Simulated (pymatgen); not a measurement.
# Diffraction lines of NiAgO₂

NiAgO₂ is hexagonal, space group P6₃/mmc (No. 194). What is shown is a simulation from the crystal structure: Cu Kα₁ radiation (1.5406 Å), from 5° to 90°, kinematic theory, the atoms at rest. Lines under 1 % of the strongest are left out.

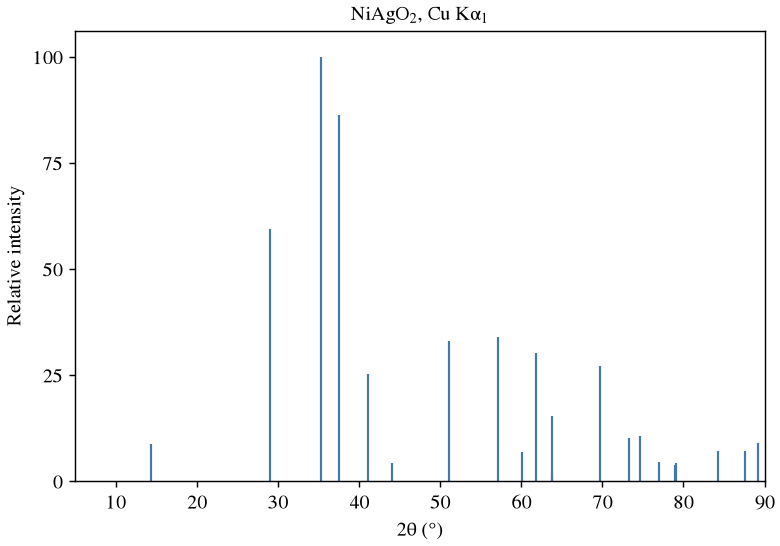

**Which spacing of lattice planes gives the strongest line?** d = λ / (2 sin θ) = 1.5406 / (2 × sin 17.645°) = 2.541 Å; the planes are (101).

**Where would the line at 69.69° stand with Cr Kα radiation (2.291 Å)?** The spacing stays at 1.348 Å, so sin θ = 2.291 / (2 × 1.348) = 0.8498 and 2θ = 116.3°.

**(110) stands at 61.82° and (004) at 28.98°. What are a and c of this hexagonal cell?** (110) gives a = d√(4(h² + hk + k²)/3) = 1.500 × 2.000 = 3.00 Å; (004) gives c = 4d = 4 × 3.079 = 12.32 Å.

**How many lines reach a fifth of the strongest?** Eight: at 29.0°, 35.3°, 37.6°, 41.1°, 51.1°, 57.2°, 61.8° and 69.7°.

Cost of the run (pymatgen, X-ray powder pattern, NiAgO2): 2.4 s of wall time on 1 thread of Arm Neoverse N1, shared host.
